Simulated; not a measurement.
# Thermal expansion of CaSe

CaSe (space group Fm3̄m, No. 225), a = 5.791 Å. Computed with LDA phonons from the program in the quasi-harmonic approximation.

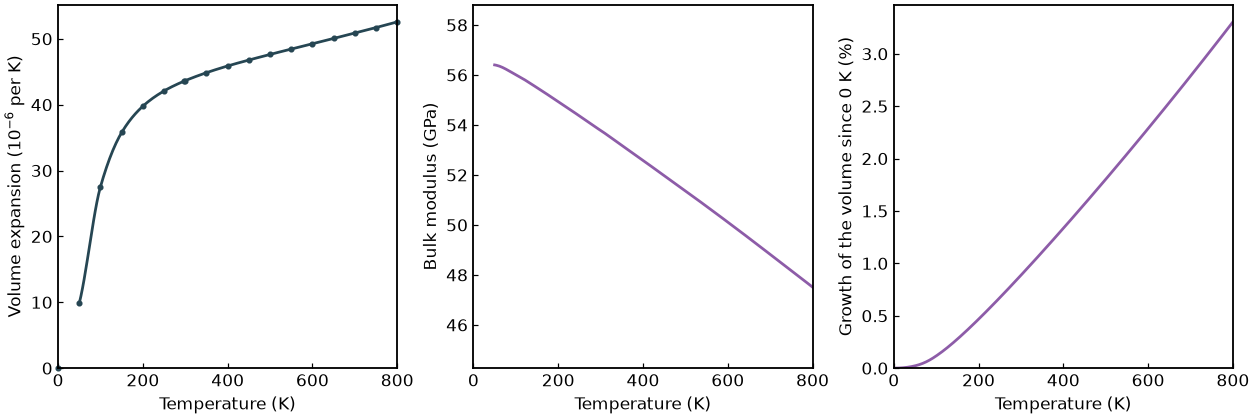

At 300 K the volume grows by 43.6 × 10⁻⁶ per kelvin, which is 14.5 × 10⁻⁶ for a length. The bulk modulus falls from 56 GPa near 0 K to 48 GPa at 800 K. From 0 to 800 K the volume grows by 3.30 % in all. The quasi-harmonic approximation behind this lets the phonons depend on the volume and on nothing else, which fails near melting.

Run time: 8.1 min on 4 threads of Intel Xeon Platinum 8375C at 2.90GHz (Ice Lake), shared host (DFPT phonons and thermal expansion, LDA, CaSe, 2 atoms, k-mesh 8×8×8, cutoff 487.2 eV, q-mesh 4×4×4).
